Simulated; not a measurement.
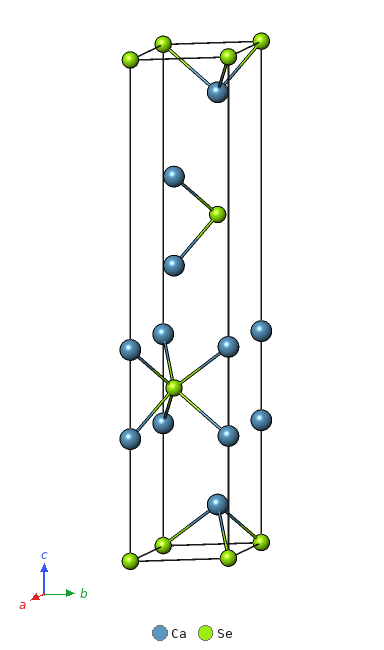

Shown here is a ball-and-stick view of the crystal, taken slightly off an axis. The box is the conventional unit cell; atoms on or close to its faces, edges and corners are drawn wherever they repeat. Cell: a = 4.06 Å, b = 4.06 Å, c = 20.69 Å, α = 90.00°, β = 90.00°, γ = 120.00°.

Starting structure: a structure type filled with these elements by a generator (whether the compound takes this form wasn't checked). Earlier steps of the study may have refined or changed the cell and positions. It went into a calculation with the program.

Q: Caption:

A: The solid is Ca$_{2}$Se. It belongs to space group R3m (No. 160) and has a rhombohedral (trigonal R) lattice. Counting shared atoms by their share gives 6 Ca, 3 Se, or 9 atoms. Each Ca has three Se in a trigonal pyramidal arrangement at about 3.0 Å. Each Se atom is coordinated by six Ca in a trigonal prismatic arrangement at about 3.0 Å. The bonds build Ca2Se layers parallel to (001).

Method used: unnamed code, DFT PBE, scalar-relativistic, plane waves, PAW. It ran with a 420 eV plane-wave basis, k-points about 0.15 Å⁻¹ apart, Gaussian smearing of 0.1 eV, no spin polarisation.

Q: What is the band gap, if any?

A: A metal: bands cross the Fermi level.

Q: What does a Bader analysis give?

A: Ca +0.51 to +1.05 e; Se -1.56 e.

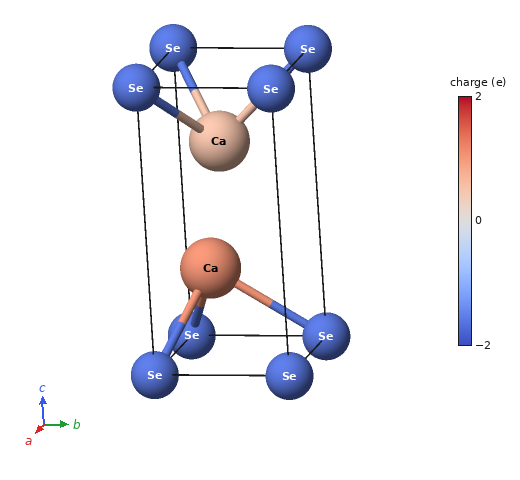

The atoms coloured by those charges. The run's cell of 3 atoms is drawn in a reduced setting, so axes and origin can differ from the first picture.

Q: Is the structure relaxed at this level of theory?

A: Yes. All forces vanish to within 0.01 eV/Å. The pressure is 0.0 GPa, close to zero.

Run time: the PBE single point behind this (3 atoms in its input) took 81 s of wall time on one thread of Intel Xeon Platinum 8488C (Sapphire Rapids), with a peak memory of 0.85 GiB. Launch command: `dft run input.yaml --threads 1 --pin off --max-ram 2560MiB --backend cpu --events-out ev --progress --plain --runs-dir out`. The host was shared, and the program was a development build.
